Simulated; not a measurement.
CH2B: single-point calculation

The run: single-point calculation of CH2B, multiplicity 2. Method and program: UHF-CCSD(T), frozen core/def2-TZVPP.

The geometry: rigid move from PBE0-D4/def2-TZVP.

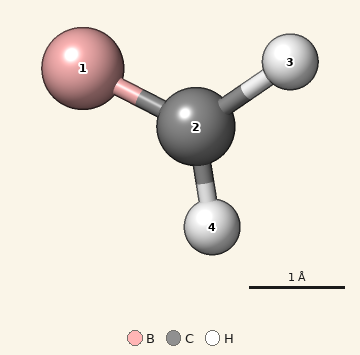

*The structure as given in the input (ball-and-stick view, seen at a tilt; atoms are numbered from 1 in the order of the input).*

Bond lengths as drawn: B–C 1.38 Å and C–H 1.09 to 1.33 Å.

**The input**
```yaml
crystal:
  periodic: [false, false, false]
  atoms:
    - {symbol: B, position_ang: [0.154037, -0.971637, 0.880814]}
    - {symbol: C, position_ang: [-0.007153, 0.045066, -0.040861]}
    - {symbol: H, position_ang: [0.711215, 1.168376, 0.025059]}
    - {symbol: H, position_ang: [-0.723992, -0.032101, -0.852706]}
basis:
  gaussian: {orbitals: def2-TZVPP}
magnetization: {spin_polarized: true, initial_magnetization: 1}
correlation: {method: ccsd_t}
scf: {omitted_lower_state_checks: [cluster_reference]}
```

**The program's output**
```
Functional definition: HF
  name "HF"
  cite "Fock, Z. Phys. 61, 126 (1930) doi:10.1007/BF01340294"
  parent pbe
  exchange = exact_x
  correlation = 0
these checks for a lower state are left out or cut short: cluster_reference
535 factors; integrals over basis functions are off by at most 1.1e-3 eV
mean field evaluation 1: about -1726.8513 eV, gradient 2.0e1 eV
mean field evaluation 2: about -1726.8540 eV, gradient 2.0e1 eV
mean field evaluation 4: about -1729.6197 eV, gradient 2.9e0 eV
mean field evaluation 8: about -1729.8897 eV, gradient 5.4e-1 eV
mean field evaluation 16: about -1729.9390 eV, gradient 4.2e-6 eV
mean field evaluation 32: about -1729.3654 eV, gradient 1.6e0 eV
mean field -1729.93900193 eV, -63.5740857261 hartree, gradient 4.2e-6 eV, S^2 0.924119; 6 other end points of the search recorded, 0 dependent functions left out
2 core orbitals not correlated: weight in the atoms' cores, before any rotation towards them, 1.000 or more for the frozen orbitals, at most 0.000 for the correlated occupied ones
reference -1729.93900193 eV, -63.5740857261 hartree; 5, 4 occupied and 83, 84 virtual orbitals, 535 factors
second order -5.99739776 eV of doubles, -0.00000000 eV of singles
cycle   1  -6.35306888 eV  change   -3.6e-1 eV  update   8.1e-2
cycle   2  -6.63704372 eV  change   -2.8e-1 eV  update   4.1e-2
cycle   3  -6.75184881 eV  change   -1.1e-1 eV  update   2.8e-2
cycle   4  -6.76973851 eV  change   -1.8e-2 eV  update   1.4e-2
cycle   5  -6.77517033 eV  change   -5.4e-3 eV  update   4.8e-3
cycle   6  -6.77708316 eV  change   -1.9e-3 eV  update   2.3e-3
cycle   7  -6.77779130 eV  change   -7.1e-4 eV  update   1.1e-3
cycle   8  -6.77822765 eV  change   -4.4e-4 eV  update   5.5e-4
cycle   9  -6.77844589 eV  change   -2.2e-4 eV  update   2.3e-4
cycle  10  -6.77847787 eV  change   -3.2e-5 eV  update   7.1e-5
cycle  11  -6.77849247 eV  change   -1.5e-5 eV  update   2.4e-5
cycle  12  -6.77848152 eV  change    1.1e-5 eV  update   8.7e-6
cycle  13  -6.77847882 eV  change    2.7e-6 eV  update   3.7e-6
```

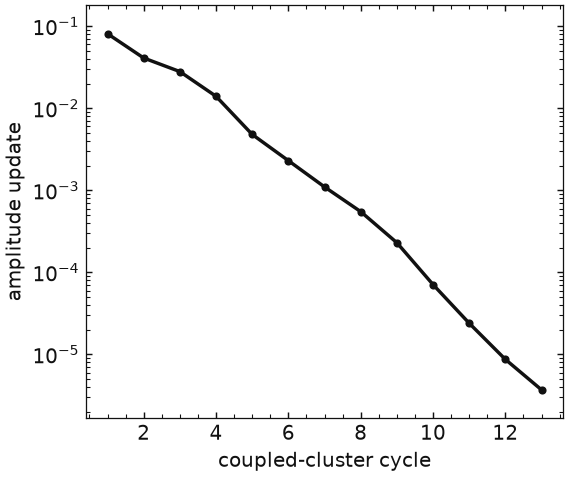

*Convergence of the coupled-cluster equations: amplitude update against the coupled-cluster cycle.*

The residual falls at every step.

```
perturbative correction -0.32958378 eV, -0.0121119807 hartree
Total energy: -1737.04706453 eV, -63.8353022088 hartree
Checks for a lower state left out: cluster_reference
```

**Results in brief**

- outcome: converged
- total energy: −1737.0471 eV
- mean-field energy: −1729.9390 eV
- CCSD correlation: −6.7785 eV
- (T) correction: −0.3296 eV
- T1 diagnostic: 0.047
- ⟨S²⟩: 0.924
- SCF solution under orbital rotations: stable
- hardware: 2 CPU threads, shared host
- wall time: 3 s (CPU time 5.4 s)
- peak memory: 0.39 GiB

**Notes**

⟨S²⟩ is 0.92 against 0.75 for a pure state: the solution is spin-contaminated.
